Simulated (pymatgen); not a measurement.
# X-ray powder lines of CdCO₃

Otavite (CdCO₃), trigonal, space group R3̄c (No. 167); a = 4.920 Å and c = 16.298 Å. What is shown is a simulation from the crystal structure: Mo Kα₁ radiation (0.7093 Å), from 2° to 30°, kinematic theory, the atoms at rest. Lines under 1 % of the strongest are left out.

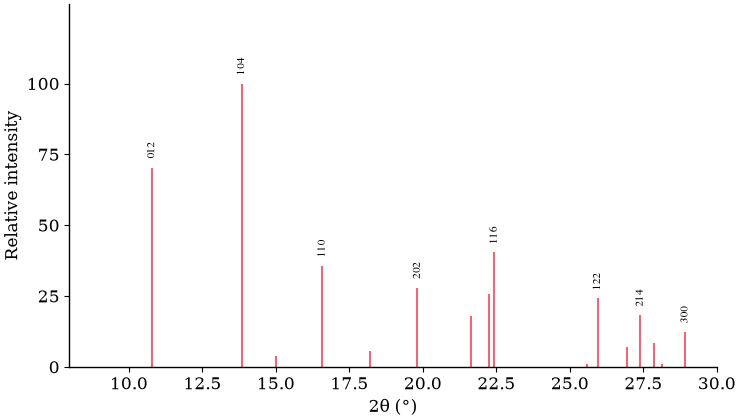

The strongest line is (104) at 2θ = 13.83°, which by Bragg's law belongs to a spacing of 2.945 Å. The next strongest, (012) at 10.78°, reaches 70 % of it. The first line, (012) at 10.78°, comes from the widest-spaced planes that reflect noticeably, 3.776 Å apart.

The nine strongest lines:

| 2θ (°) | d (Å) | hkl | planes | relative intensity |
| --- | --- | --- | --- | --- |
| 10.78 | 3.776 | 012 | 6 | 70 |
| 13.83 | 2.945 | 104 | 6 | 100 |
| 16.58 | 2.460 | 110 | 6 | 36 |
| 19.81 | 2.061 | 202 | 6 | 28 |
| 21.65 | 1.888 | 024 | 6 | 18 |
| 22.25 | 1.838 | 018 | 6 | 26 |
| 22.43 | 1.823 | 116 | 12 | 40 |
| 25.94 | 1.580 | 122 | 12 | 24 |
| 27.39 | 1.498 | 214 | 12 | 18 |

Run time: 1.3 s on 1 thread of Arm Neoverse V2, shared host (pymatgen, X-ray powder pattern, CdCO3).
